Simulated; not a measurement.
AlBrF2: single-point calculation

The run: single-point calculation of AlBrF2. Method and program: RKS B3LYP-D4/def2-TZVPP.

The geometry comes from this level: PBE0-D4/def2-TZVP.

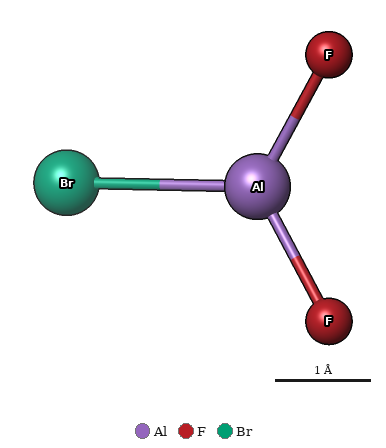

**Figure 1.** The structure (ball-and-stick view, seen at a tilt). Sticks mark near contacts. Bond lengths as drawn: Al–Br 2.22 Å and Al–F 1.63 Å.

## Key numbers

| quantity | value |
| --- | --- |
| outcome | converged |
| total energy | −82087.2248 eV |
| mean-field energy | −82087.0853 eV |
| dispersion energy | −0.1395 eV |
| SCF solution under orbital rotations | stable |
| hardware | 8 threads of AMD EPYC, 31 GiB of memory available, shared host |
| wall time | 0.7 s (CPU time 4.2 s) |
| peak memory | 0.49 GiB |

## Input
```yaml
crystal:
  periodic: [false, false, false]
  atoms:
    - {symbol: Al, position_ang: [-1.071432, 0.405319, 0.433362]}
    - {symbol: F, position_ang: [-1.778147, 0.519798, -1.032633]}
    - {symbol: F, position_ang: [-1.362212, -0.914687, 1.346994]}
    - {symbol: Br, position_ang: [0.260701, 2.015541, 1.171191]}
basis:
  gaussian: {orbitals: def2-TZVPP}
hamiltonian: {xc: {name: B3LYP}, dispersion: d4}
```

Launched with:
```bash
dft run in.yaml --threads 8 --pin off --events-out ev --progress --plain --max-ram 19148MiB
```

## Output
```
Functional definition: B3LYP
  name "B3LYP"
  cite "Stephens, Devlin, Chabalowski & Frisch, J. Phys. Chem. 98, 11623 (1994) doi:10.1021/j100096a001"
  cite "Becke, Phys. Rev. A 38, 3098 (1988) doi:10.1103/PhysRevA.38.3098"
  cite "Lee, Yang & Parr, Phys. Rev. B 37, 785 (1988) doi:10.1103/PhysRevB.37.785"
  cite "Vosko, Wilk & Nusair, Can. J. Phys. 58, 1200 (1980) doi:10.1139/p80-159"
  parameter a0 = 0.2
  parameter ax = 0.72
  parameter ac = 0.81
  exchange = (1 - a0 - ax)*slater_x + ax*b88_x + a0*exact_x
  correlation = (1 - ac)*vwn_rpa_c + ac*lyp_c
1018 factors; their error is unknown
mean field evaluation 1: about -82082.2982 eV, gradient 5.6e1 eV
mean field evaluation 2: about -82070.8703 eV, gradient 1.1e2 eV
mean field evaluation 4: about -82086.7066 eV, gradient 2.3e0 eV
mean field evaluation 8: about -82086.7182 eV, gradient 4.2e-2 eV
mean field evaluation 16: about -82087.0851 eV, gradient 3.6e-5 eV
mean field -82087.08507756 eV, -3016.6447359756 hartree, gradient 2.5e-5 eV, S^2 0.000000; 0 other end points of the search recorded, 0 dependent functions left out
reference -82087.08529811 eV, -3016.6447440807 hartree; 33, 33 occupied and 119, 119 virtual orbitals, 1018 factors
Total energy: -82087.22480513 eV, -3016.6498708693 hartree
```
